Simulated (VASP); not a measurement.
## ZnSe (Stilleite): kohn-Sham gap at PBE against volume ratio, fitted and tested on a withheld row

System: ZnSe (Stilleite), 1 Se and 1 Zn in the cell, space group F-43m. From the study “G0W0 gap of ZnSe (Stilleite) against strain”.

Method: GW series: G0W0 on PBE; plane waves and PAW (VASP 6.6.1). A straight line through gap against the logarithm of the volume has a slope of -4.92 eV for G0W0 and -4.00 eV for PBE, which is 19 % shallower; it misses the G0W0 points by up to 2 meV. A parabola through the other points puts the gap at ratio 1.03 at 2.311 eV, against 2.310 eV computed; left out in turn, the inner points are missed by up to 4 meV.

The table, with one value held back:

| volume ratio | Kohn-Sham gap at PBE (eV) |
| --- | --- |
| 0.94 | 1.5300 |
| 0.97 | 1.4000 |
| 1 | 1.2768 |
| 1.03 | ? |
| 1.06 | 1.0493 |

**Question.** Fit the rows given and predict the kohn-Sham gap at PBE at volume ratio = 1.03.

**Law.** While the same band edges bound the gap, it moves smoothly with the deformation; a parabola in u = ln(V/1) holds the slope and its change. In symbols, E_g = c0 + c1 u + c2 u², with kohn-Sham gap at PBE in eV.

**Fit.** Least squares on 4 rows gives c0 = 1.27682, c1 = -3.99553 and c2 = 1.55729.

| volume ratio | u | computed | fit | computed − fit |
| --- | --- | --- | --- | --- |
| 0.94 | -0.061875 | 1.5300 | 1.53001 | -0.00001 |
| 0.97 | -0.030459 | 1.4000 | 1.39997 | 0.00003 |
| 1 | 0 | 1.2768 | 1.27682 | -0.00002 |
| 1.06 | 0.058269 | 1.0493 | 1.04929 | 0.00001 |

The slope at u = 0 is -4 eV per unit of ln V, the volume deformation potential of the gap.

**Prediction.** At volume ratio = 1.03, u = 0.029559, so the law predicts 1.16008 eV. The computed value is 1.1600 eV, 0.00008 below the prediction (under 0.1 % of it). The row lies between fitted rows, so this is an interpolation.

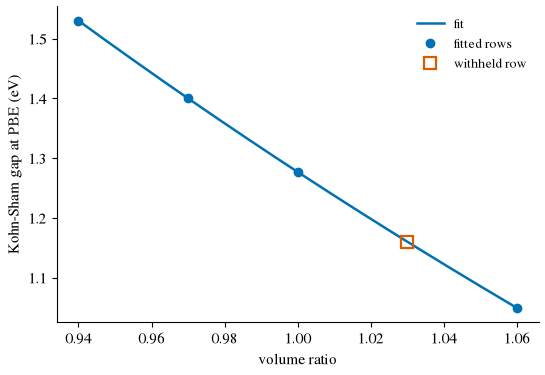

The rows, the fitted law and the withheld row.

Wall times in the study that this comes from, which may hold more runs than are used here (VASP, PBE, ZnSe, 2 atoms, k-mesh 6×6×6, cutoff 350 eV), all on 8 MPI ranks of AMD EPYC 7R43 (Zen 3), shared host:

| run | bands | screening cutoff | runs | wall time |
| --- | --- | --- | --- | --- |
| SCF and bands | – | – | 1 | 7 s |
| empty bands | – | – | 5 | 5.2 to 8.2 s each |
| G0W0 | 192 | 150 eV | 5 | 4.3 to 5.6 min each |
| SCF | – | – | 4 | 2.8 to 6 s each |

Each time is that of one step. Some steps read the files of earlier runs, which need not all be listed here.

[Hosts, paths, dates, database ids (printed as entryN), source tags and the programs' standing remarks are cut or masked in the printed files.]

[Pressures printed for these runs are not shown converged in the cutoff: they can be off by several GPa and have the wrong sign.]

[In band tables of VASP the shares of atoms and orbitals are scaled to a sum of 1 inside the atoms' spheres.]
